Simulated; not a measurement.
# Infrared spectrum of AlGaN₂ from first principles

AlGaN₂ in the trigonal space group P3m1, with a = 3.119 Å and c = 5.053 Å. Zone-centre modes computed with LDA by linear response, at the computed lattice constants. Each line is drawn with a width of 10 cm⁻¹, chosen for the plot; the lines are those of transverse modes, and the longitudinal ones of polar modes lie higher.

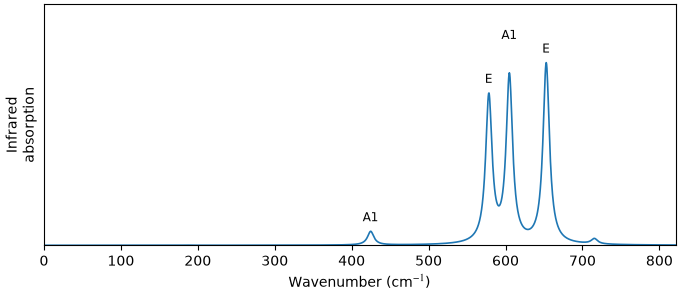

## Questions

1. At which wavenumber is the strongest infrared line?
2. How many lines does the infrared spectrum show, counting those above 3 % of the strongest?

## Answers

1. 652.9 cm⁻¹.
2. Four, although there are 9 optical modes at the zone centre.

| frequency (cm⁻¹) | modes | symmetry | infrared (strongest = 100) |
| --- | --- | --- | --- |
| 185.1 | 2 | E | 0.1 |
| 424.7 | 1 | A1 | 7.6 |
| 578.3 | 2 | E | 81 |
| 605.0 | 1 | A1 | 92 |
| 652.9 | 2 | E | 100 |
| 715.5 | 1 | A1 | 2.9 |

The structure is taken as given: this run doesn't tell whether it is the form that the compound takes at room conditions.

Measured cost: 1.9 min on 2 threads of Arm Neoverse V2, shared host (DFPT phonons, LDA, AlGaN2, 4 atoms, k-mesh 9×9×6, cutoff 420 eV).
